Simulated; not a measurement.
# Phonon dispersion of NbAs

NbAs, tetragonal, space group I4₁md (No. 109), with a = 3.418 Å and c = 11.529 Å. The plot shows phonons computed with LDA by density-functional perturbation theory on 4 × 4 × 4 wavevectors (a plane-wave cutoff of 420 eV and 16 × 16 × 16 k-points), at the computed lattice constants. The density of states is smoothed a little.

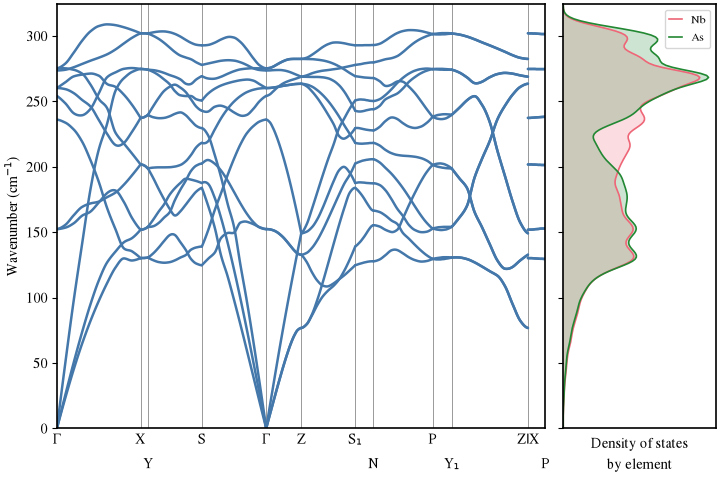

With four atoms in the primitive cell there are 12 branches, three of them acoustic. On the lines shown the spectrum ends at 309 cm⁻¹, between X and Γ, about 40 % of the way from X. The density of states peaks near 268 cm⁻¹; half of all modes lie below 225 cm⁻¹. Along Γ–Z, for example, the two lowest branches coincide: they are the transverse acoustic pair, which reaches 76.7 cm⁻¹ at Z.

Run time: 53 s on 1 × NVIDIA GB200 with 16 threads of Arm Neoverse V2, shared host (DFPT phonons, LDA, NbAs, 4 atoms, k-mesh 16×16×16, cutoff 420 eV, q-mesh 4×4×4).
